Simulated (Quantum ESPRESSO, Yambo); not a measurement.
# A GW run on InP (F-43m) in Yambo, with inputs changed

A base run on InP (F-43m), then changed inputs.

Main program and level: Yambo 5.3.0; PBE and many-body steps on it, plane waves.

The database entry behind the starting cell differs from later determinations by our own check (0.1 to 0.3 % short, probably kX units), so it need not match the best structure at ambient conditions.

### Step 1. Set-up

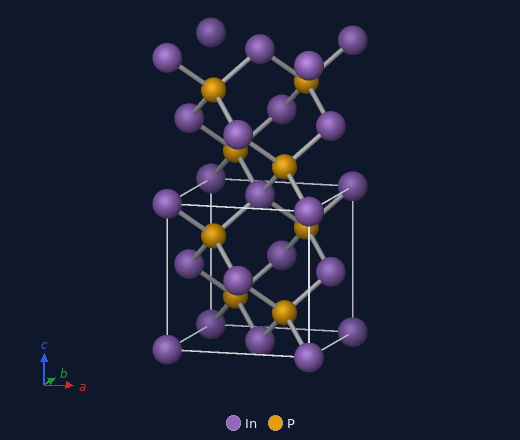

Start, viewed slightly off an axis; indium purple, phosphorus orange. 1×1×2 cells are drawn. This picture shows the conventional cell, with its axes. Bonds to atoms that aren't drawn are left out. Some periodic images of atoms are drawn too.

Coordinates:

```cif
data_structure
_symmetry_space_group_name_H-M 'P 1'
_symmetry_Int_Tables_number 1
_cell_length_a 4.1444
_cell_length_b 4.1444
_cell_length_c 4.1444
_cell_angle_alpha 60.000
_cell_angle_beta 60.000
_cell_angle_gamma 60.000
_cell_volume 50.33
loop_
_atom_site_label
_atom_site_type_symbol
_atom_site_fract_x
_atom_site_fract_y
_atom_site_fract_z
_atom_site_occupancy
In1 In 0.00000 0.00000 0.00000 1
P2 P 0.25000 0.25000 0.25000 1
```

The cell and positions come from the Crystallography Open Database and are kept as given unless a step says otherwise.

### Step 2. Base

This step: Yambo 5.3.0; G0W0 on PBE, plane waves, norm-conserving pseudopotentials.

G0W0 replaces the xc potential by the self-energy, built once from these orbitals. Only a window of levels is corrected, while the sums run over the empty bands that the input names.

The input, gw2.in:

```
HF_and_locXC
gw0
dyson
ppa
em1d
rim_cut
RandQpts= 1000000
RandGvec= 1 RL
EXXRLvcs= 62 Ry
VXCRLvcs= 248 Ry
Chimod= "HARTREE"
% BndsRnXp
 1 | 140 |
%
NGsBlkXp= 10.5 Ry
% LongDrXp
 1 | 1 | 1 |
%
% GbndRnge
 1 | 140 |
%
DysSolver= "n"
ExtendOut
PPAPntXp= 27.21138 eV
% QPkrange
 1 | 1 | 8 | 11 |
%
```

On the command line:

```console
$ OMP_NUM_THREADS=1 mpirun -n 4 yambo -F gw2.in -J gw2 -C gw2 > gw2.log
```

Log:

```text
 Yambo, version 5.3.0

 [02] CORE Variables Setup
 =========================

  [... cell, symmetries and grids as in the set-up ...]

  [02.05] Energies & Occupations
  ==============================

  [X] === General ===
  [X] Electronic Temperature                        :  0.000000  0.000000 [eV K]
  [X] Bosonic    Temperature                        :  0.000000  0.000000 [eV K]
  [X] Finite Temperature mode                       : no
  [X] El. density                                   :  0.35762E+24 [cm-3]
  [X] Fermi Level                                   :  7.148157 [eV]

  [X] === Gaps and Widths ===
  [X] Conduction Band Min                           :  0.709393 [eV]
  [X] Valence Band Max                              :  0.000000 [eV]
  [X] Filled Bands                                  :   9
  [X] Empty Bands                                   :    10   332
  [X] Direct Gap                                    :  0.709393 [eV]
  [X] Direct Gap localized at k                     :  1
  [X] Indirect Gap                                  :  0.709393 [eV]
  [X] Indirect Gap between kpts                     :  1  1
  [X] Last valence band width                       :  2.910625 [eV]
  [X] 1st conduction band width                     :  3.585714 [eV]

 [03] Transferred momenta grid and indexing
 ==========================================

 IBZ Q-points                                      :   8
 BZ  Q-points                                      :   64

 K/Q-points units:
 rlu = crystal or reduced units; cc = cartesian coordinates; iku = interal k-units

 Q [1]          [rlu]:  0.000000  0.000000  0.000000
 Q [2]          [rlu]:  0.54193E-16  0.26437E-16  0.25000
 Q [3]          [rlu]: -0.10839E-15 -0.52875E-16 -0.50000
 Q [4]          [rlu]:  0.87374E-19  0.25000      0.25000
 Q [5]          [rlu]:  0.23853E-16  0.25000      0.50000
 Q [6]          [rlu]:  0.44978E-16  0.25000     -0.25000
 Q [7]          [rlu]: -0.17475E-18 -0.50000     -0.50000
 Q [8]          [rlu]:  0.250000 -0.500000 -0.250000

 [04] Coloumb potential Random Integration (RIM)
 ===============================================

  [04.01] RIM initialization
  ==========================

  * Diagonal components only detected *

  8 x (sBL volume)        :  0.091285 [a.u.]
  sBZ random points       :  1000000
  Points outside the sBZ  :   7999624
  RL volume               :  0.730277 [a.u.]
  Integrated volume       :  0.730312 [a.u.]

  [04.02] RIM integrals
  =====================

  Gamma point sphere radius             :  0.081674 [a.u.]
  Points outside the sphere             :   799635
  [Int_sBZ(q=0) 1/q^2]*(Vol_sBZ)^(-1/3) =:  7.763403
                                 should be <:  7.795600

  Summary of Coulomb integrals for non-metallic bands |Q|[au] RIM/Bare

  Q [1] 0.100000E-4 0.995870 * Q [2] 0.245646 1.064378
  Q [4] 0.283648 1.062979 * Q [6] 0.401138 1.025806
  Q [5] 0.470377 1.018843 * Q [3] 0.491292 1.016674
  Q [7] 0.567295 1.013309 * Q [8] 0.634256 1.010147

 [WARNING] [Xp] User bands 1-140 break level degeneracy

 [05] Dipoles
 ============

  [05.01] Setup: observables and procedures
  =========================================

 [06] Dynamic Dielectric Matrix (PPA)
 ====================================

 [WR./gw2//ndb.pp]---------------------------------------------------------------
  Brillouin Zone Q/K grids (IBZ/BZ)                :    8   64    8   64
  RL vectors                                       :   3479 [WF]
  Coulomb cutoff potential                         : none
  Electronic Temperature                           :  0.000000 [K]
  Bosonic    Temperature                           :  0.000000 [K]
  PPA    diel. fun.  energies                      : Perdew, Burke & Ernzerhof(X)+Perdew, Burke & Ernzerhof(C)
  wavefunctions                                    : Perdew, Burke & Ernzerhof(X)+Perdew, Burke & Ernzerhof(C)
  Global Gauge                                     : length
  X matrix size                                    :  181
  X band range                                     :    1  140
  X e/h energy range                               : -1.000000 -1.000000 [eV]
  X Time ordering                                  : R
  X Hxc Kernel                                     : HARTREE
  X Drude frequency                                :  0.000000  0.000000
  X poles                                          :  100.0000 [o/o]
  RL vectors in the sum                            :   3479
  [r,Vnl] included                                 : yes
  Field direction                                  :  0.577350E-5  0.577350E-5  0.577350E-5
  BZ energy Double Grid                            : no
  BZ energy DbGd points                            : 0
  BZ Q point size factor                           : -1.000000
  X Optical Averaged directions                    : none

 [07] Local Exchange-Correlation + Non-Local Fock
 ================================================

 [VXC] Plane waves :  22227
 [EXS] Plane waves :  2837

 QP @ state[ 1 ] K range:  1  1
 QP @ state[ 1 ] b range:   8  11

 [xc] Functional : Perdew, Burke & Ernzerhof(X)+Perdew, Burke & Ernzerhof(C)
 [xc] LIBXC used to calculate xc functional
  PP Number of Atomic Species                      :  2
  NLCC RL compoments                               :  22227
  PP Number of Atomic Species                      :  2
  NLCC RL compoments                               :  22227

 [xc] E_xc :  -9.123540 [Ha]
      E_xc :  -18.24708 [Ry]

  Local XC kind (lXC) : Perdew, Burke & Ernzerhof(X)+Perdew, Burke & Ernzerhof(C)
  Non-Local XC kind (nlXC) : Hartree-Fock

  Corrections @ K [1] :  [eV]
 <8|nlXC|8> = -14.09355 -0.68615E-17 <8|lXC|8> = -12.52831  0.000000
 <9|nlXC|9> = -14.09363 -0.78325E-17 <9|lXC|9> = -12.52831  0.000000
 <10|nlXC|10> = -7.566941  0.14123E-17 <10|lXC|10> = -11.29083  0.000000
 <11|nlXC|11> = -6.418432 -0.16616E-17 <11|lXC|11> = -10.21593  0.000000

 [08] Dyson equation: Newton solver
 ==================================

  [08.01] G0W0 (W PPA)
  ====================

  [  GW  ] Bands range     :    1  140
  [GW/PPA] G damping       :  0.100000 [eV]

  QP @ state[ 1 ] K range:  1  1
  QP @ state[ 1 ] b range:   8  11

   Sc/G bands                                       :    1  140
   Sc/G damping                                     :  0.100000 ev
   Sc bands terminator                              : no
   Sx RL components                                 :  2837

   QP @ state[ 1 ] K range                          :  1  1
   QP @ state[ 1 ] b range                          :   8  11
   GF energies kind                                 : Perdew, Burke & Ernzerhof(X)+Perdew, Burke & Ernzerhof(C)
   GF WF`s kind                                     : Perdew, Burke & Ernzerhof(X)+Perdew, Burke & Ernzerhof(C)
   Xs energies kind                                 : Perdew, Burke & Ernzerhof(X)+Perdew, Burke & Ernzerhof(C)
   Xs WF`s kind                                     : Perdew, Burke & Ernzerhof(X)+Perdew, Burke & Ernzerhof(C)

 [11] Game Over & Game summary
```

Wall time 52 s (4 MPI ranks of Arm Neoverse V1, shared host); peak memory 1.4 GiB; 3.4 min of CPU time.

This step gave:

| Property | Result |
| --- | --- |
| G0W0 gap on the points computed | 1.053 eV |
| starting gap on the mesh | 0.7094 eV |
| k of the valence top | 0, 0, 0 |
| k of the conduction bottom | 0, 0, 0 |
| least direct G0W0 gap on the computed points | 1.053 eV |
| Z at the valence top | 0.7821 |
| Z at the conduction bottom | 0.7939 |

The gap on the mesh goes from 0.71 eV to 1.05 eV, a correction of +0.34 eV.

### Step 3. Exchange cutoff

The input, gw6.in:

```
HF_and_locXC
gw0
dyson
ppa
em1d
rim_cut
RandQpts= 1000000
RandGvec= 1 RL
EXXRLvcs= 6 Ry
VXCRLvcs= 248 Ry
Chimod= "HARTREE"
% BndsRnXp
 1 | 140 |
%
NGsBlkXp= 10.5 Ry
% LongDrXp
 1 | 1 | 1 |
%
% GbndRnge
 1 | 140 |
%
DysSolver= "n"
ExtendOut
PPAPntXp= 27.21138 eV
% QPkrange
 1 | 1 | 8 | 11 |
%
```

On the command line:

```console
$ OMP_NUM_THREADS=1 mpirun -n 4 yambo -F gw6.in -J gw6,gw2_W -C gw6 > gw6.log
```

Log:

```text
 Yambo, version 5.3.0

 [02] CORE Variables Setup
 =========================

  [... cell, symmetries and grids as in the set-up ...]

  [02.05] Energies & Occupations
  ==============================

  [X] === General ===
  [X] Electronic Temperature                        :  0.000000  0.000000 [eV K]
  [X] Bosonic    Temperature                        :  0.000000  0.000000 [eV K]
  [X] Finite Temperature mode                       : no
  [X] El. density                                   :  0.35762E+24 [cm-3]
  [X] Fermi Level                                   :  7.148157 [eV]

  [X] === Gaps and Widths ===
  [X] Conduction Band Min                           :  0.709393 [eV]
  [X] Valence Band Max                              :  0.000000 [eV]
  [X] Filled Bands                                  :   9
  [X] Empty Bands                                   :    10   332
  [X] Direct Gap                                    :  0.709393 [eV]
  [X] Direct Gap localized at k                     :  1
  [X] Indirect Gap                                  :  0.709393 [eV]
  [X] Indirect Gap between kpts                     :  1  1
  [X] Last valence band width                       :  2.910625 [eV]
  [X] 1st conduction band width                     :  3.585714 [eV]

 [03] Transferred momenta grid and indexing
 ==========================================

 IBZ Q-points                                      :   8
 BZ  Q-points                                      :   64

 K/Q-points units:
 rlu = crystal or reduced units; cc = cartesian coordinates; iku = interal k-units

 Q [1]          [rlu]:  0.000000  0.000000  0.000000
 Q [2]          [rlu]:  0.54193E-16  0.26437E-16  0.25000
 Q [3]          [rlu]: -0.10839E-15 -0.52875E-16 -0.50000
[...]
Q [7]          [rlu]: -0.17475E-18 -0.50000     -0.50000
 Q [8]          [rlu]:  0.250000 -0.500000 -0.250000

 [04] Coloumb potential Random Integration (RIM)
 ===============================================

 Summary of Coulomb integrals for non-metallic bands |Q|[au] RIM/Bare

 Q [1] 0.100000E-4 0.995870 * Q [2] 0.245646 1.064378
 Q [4] 0.283648 1.062979 * Q [6] 0.401138 1.025806
 Q [5] 0.470377 1.018843 * Q [3] 0.491292 1.016674
 Q [7] 0.567295 1.013309 * Q [8] 0.634256 1.010147

 [WARNING] [Xp] User bands 1-140 break level degeneracy

 [05] Dipoles
 ============

  [05.01] Setup: observables and procedures
  =========================================

 [06] Dynamic Dielectric Matrix (PPA)
 ====================================

   Sc/G bands                                       :    1  140
   Sc/G damping                                     :  0.100000 ev
   Sc bands terminator                              : no
   Sx RL components                                 :   89

   QP @ state[ 1 ] K range                          :  1  1
   QP @ state[ 1 ] b range                          :   8  11
   GF energies kind                                 : Perdew, Burke & Ernzerhof(X)+Perdew, Burke & Ernzerhof(C)
   GF WF`s kind                                     : Perdew, Burke & Ernzerhof(X)+Perdew, Burke & Ernzerhof(C)
   Xs energies kind                                 : Perdew, Burke & Ernzerhof(X)+Perdew, Burke & Ernzerhof(C)
   Xs WF`s kind                                     : Perdew, Burke & Ernzerhof(X)+Perdew, Burke & Ernzerhof(C)

 [11] Game Over & Game summary
```

The job ended after 13 s (4 MPI ranks; peak memory 1.3 GiB; 53 s of CPU time).

Numbers from this step:

| Property | Result |
| --- | --- |
| G0W0 gap on the points computed | 1.086 eV |
| starting gap on the mesh | 0.7094 eV |
| k of the valence top | 0, 0, 0 |
| k of the conduction bottom | 0, 0, 0 |
| least direct G0W0 gap on the computed points | 1.086 eV |
| Z at the valence top | 0.7821 |
| Z at the conduction bottom | 0.7939 |

### Step 4. Fewer bands in the self-energy

The input, gw7.in:

```
HF_and_locXC
gw0
dyson
ppa
em1d
rim_cut
RandQpts= 1000000
RandGvec= 1 RL
EXXRLvcs= 62 Ry
VXCRLvcs= 248 Ry
Chimod= "HARTREE"
% BndsRnXp
 1 | 140 |
%
NGsBlkXp= 10.5 Ry
% LongDrXp
 1 | 1 | 1 |
%
% GbndRnge
 1 | 13 |
%
DysSolver= "n"
ExtendOut
PPAPntXp= 27.21138 eV
% QPkrange
 1 | 1 | 8 | 11 |
%
```

On the command line:

```console
$ OMP_NUM_THREADS=1 mpirun -n 4 yambo -F gw7.in -J gw7,gw2_W -C gw7 > gw7.log
```

Log:

```text
 Yambo, version 5.3.0

 [02] CORE Variables Setup
 =========================

  [... cell, symmetries and grids as in the set-up ...]

  [02.05] Energies & Occupations
  ==============================

  [X] === General ===
  [X] Electronic Temperature                        :  0.000000  0.000000 [eV K]
  [X] Bosonic    Temperature                        :  0.000000  0.000000 [eV K]
  [X] Finite Temperature mode                       : no
  [X] El. density                                   :  0.35762E+24 [cm-3]
  [X] Fermi Level                                   :  7.148157 [eV]

  [X] === Gaps and Widths ===
  [X] Conduction Band Min                           :  0.709393 [eV]
  [X] Valence Band Max                              :  0.000000 [eV]
  [X] Filled Bands                                  :   9
  [X] Empty Bands                                   :    10   332
  [X] Direct Gap                                    :  0.709393 [eV]
  [X] Direct Gap localized at k                     :  1
  [X] Indirect Gap                                  :  0.709393 [eV]
  [X] Indirect Gap between kpts                     :  1  1
  [X] Last valence band width                       :  2.910625 [eV]
  [X] 1st conduction band width                     :  3.585714 [eV]

 [03] Transferred momenta grid and indexing
 ==========================================

 IBZ Q-points                                      :   8
 BZ  Q-points                                      :   64

 K/Q-points units:
 rlu = crystal or reduced units; cc = cartesian coordinates; iku = interal k-units

 Q [1]          [rlu]:  0.000000  0.000000  0.000000
 Q [2]          [rlu]:  0.54193E-16  0.26437E-16  0.25000
 Q [3]          [rlu]: -0.10839E-15 -0.52875E-16 -0.50000
[...]
Q [7]          [rlu]: -0.17475E-18 -0.50000     -0.50000
 Q [8]          [rlu]:  0.250000 -0.500000 -0.250000

 [04] Coloumb potential Random Integration (RIM)
 ===============================================

 Summary of Coulomb integrals for non-metallic bands |Q|[au] RIM/Bare

 Q [1] 0.100000E-4 0.995870 * Q [2] 0.245646 1.064378
 Q [4] 0.283648 1.062979 * Q [6] 0.401138 1.025806
 Q [5] 0.470377 1.018843 * Q [3] 0.491292 1.016674
 Q [7] 0.567295 1.013309 * Q [8] 0.634256 1.010147

 [WARNING] [Xp] User bands 1-140 break level degeneracy

 [05] Dipoles
 ============

  [05.01] Setup: observables and procedures
  =========================================

 [06] Dynamic Dielectric Matrix (PPA)
 ====================================

   Sc/G bands                                       :   1  13
   Sc/G damping                                     :  0.100000 ev
   Sc bands terminator                              : no
   Sx RL components                                 :  2837

   QP @ state[ 1 ] K range                          :  1  1
   QP @ state[ 1 ] b range                          :   8  11
   GF energies kind                                 : Perdew, Burke & Ernzerhof(X)+Perdew, Burke & Ernzerhof(C)
   GF WF`s kind                                     : Perdew, Burke & Ernzerhof(X)+Perdew, Burke & Ernzerhof(C)
   Xs energies kind                                 : Perdew, Burke & Ernzerhof(X)+Perdew, Burke & Ernzerhof(C)
   Xs WF`s kind                                     : Perdew, Burke & Ernzerhof(X)+Perdew, Burke & Ernzerhof(C)

 [11] Game Over & Game summary
```

Run time: 3.4 s. Hardware: 4 MPI ranks; peak memory 1.3 GiB; 13 s of CPU time.

Numbers from this step:

```
G0W0 gap on the points computed              : 0.9331 eV
starting gap on the mesh                     : 0.7094 eV
k of the valence top                         : 0, 0, 0
k of the conduction bottom                   : 0, 0, 0
least direct G0W0 gap on the computed points : 0.9331 eV
Z at the valence top                         : 0.8122
Z at the conduction bottom                   : 0.8231
```

[end of part 1 of 2]

[Paths, hosts, dates, memory and timing lines, banners, echoed tables and standing remarks are left out of the program output.]

[Logs are printed without paths, hosts, clocks, repeated set-up lines and the standing remarks that a program may print on its own settings, such as how far it seeks lower states.]

[Runs of the session that timed out or met a known fault of the program may be left out.]

[Hosts, paths, dates, database ids (printed as entryN), source tags and the programs' standing remarks are cut or masked in the printed files.]

[This study's Quantum ESPRESSO runs used version 7.5.]
